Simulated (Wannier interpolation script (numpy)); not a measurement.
# The intrinsic anomalous Hall effect of Ni

Nickel (Ni) in the cubic space group Fm3̄m, with a = 3.524 Å. The ferromagnetic state has a spin moment of 0.66 μB an atom. The run is a PBE calculation with spin–orbit coupling in Quantum ESPRESSO; Wannier functions (5 × 5 × 5 k-points) carry it to the 155 × 155 × 155 points of the sum, with Fermi occupations at 300 K. Moments lie along a cube edge. The conductivity is counted along the magnetisation, which points against the majority spins.

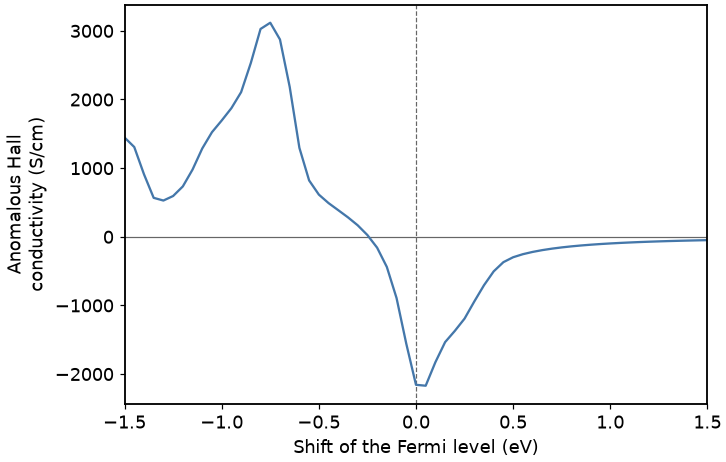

The anomalous Hall conductivity of the neutral crystal, at zero shift, is −2160 S/cm. A shift by up to 0.1 eV either way takes it anywhere between −2170 and −894 S/cm. The sign changes at about −0.25 eV. The curve lies farthest from zero at −0.75 eV, with 3120 S/cm. Other potentials or Wannier functions can move such values by a tenth or more. Small kinks in the curve can come from the finite mesh. About −650 S/cm is measured for bulk nickel, as quoted by X. Wang and co-workers, arXiv:0708.0858 (2007), who compute −2203 S/cm with moments along a body diagonal. The value here has the measured sign and is 3.3 times the measured size. Part of the excess is put down to the functional, which splits nickel's spin bands too far. The horizontal axis shifts the Fermi level through fixed bands, a rough stand-in for doping or alloying. The sum holds the intrinsic contribution only, without scattering.

Wall times in the study that this comes from, which may hold more runs than are used here (PBE, spin-orbit, Ni, 1 atom, cutoff 1006.8 eV), on shared hosts:

| program | run | k-mesh | hardware | wall time |
| --- | --- | --- | --- | --- |
| Quantum ESPRESSO's pw.x | SCF | 8×8×8 | 4 MPI ranks of Arm Neoverse V2 | 9.3 s |
| Quantum ESPRESSO's pw.x | states at fixed density | 5×5×5 | 4 MPI ranks of Arm Neoverse V2 | 18 s |
| Wannier interpolation script | sums over meshes up to 155×155×155 | 5×5×5 | 4 threads of Arm Neoverse V2 | 68 s |

Each time is that of one step. Some steps read the files of earlier runs, which need not all be listed here.
